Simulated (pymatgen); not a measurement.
# Ru₇B₃ seen with X-rays and with neutrons

Ru₇B₃ in the hexagonal space group P6₃mc, a = 7.467 Å and c = 4.710 Å. Both patterns were computed from this one structure by kinematic theory, for Co Kα radiation (1.7903 Å) and neutrons of 1.594 Å (nuclear scattering alone). The axis d doesn’t depend on the wavelength, so lines of the same planes stand at the same place.

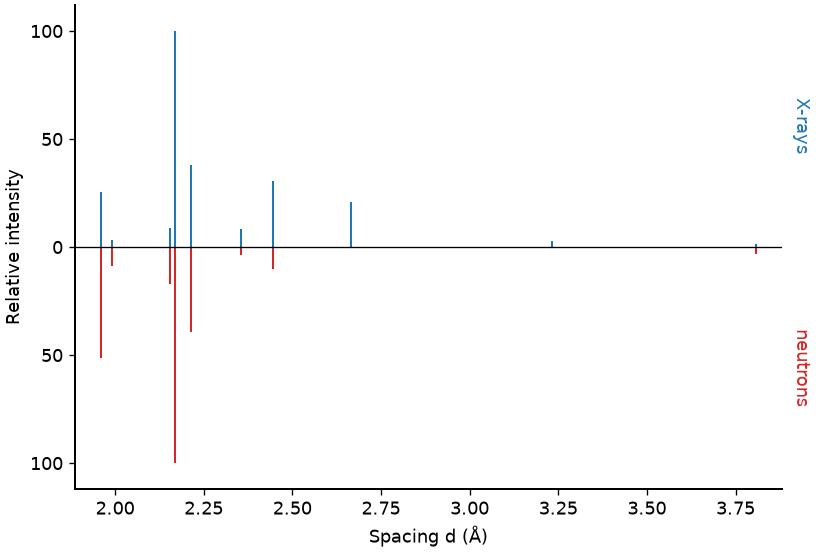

(211), at d = 2.169 Å, is the strongest line with both in the range shown. (301) goes from 26 % with X-rays to 51 % with neutrons. X-rays scatter from electrons, so Ru with 44 of them outweighs B with 5, and the atoms' scattering falls off towards small d. Neutrons scatter from nuclei, without such a fall-off, and with scattering lengths that have nothing to do with the number of electrons: 7.0 fm for Ru and 5.3 fm for B. The X-ray pattern was computed with the atoms at rest, the neutron pattern with B factors of 0.5 to 1.3 Å². Both patterns are scaled to their strongest line in the range shown; lines under about 1 % are missing.

Run times and hardware (pymatgen, B3Ru7), all on 1 thread of Arm Neoverse V1, shared host:

| run | wall time |
| --- | --- |
| X-ray powder pattern | 1.4 s |
| neutron powder pattern | 1.4 s |
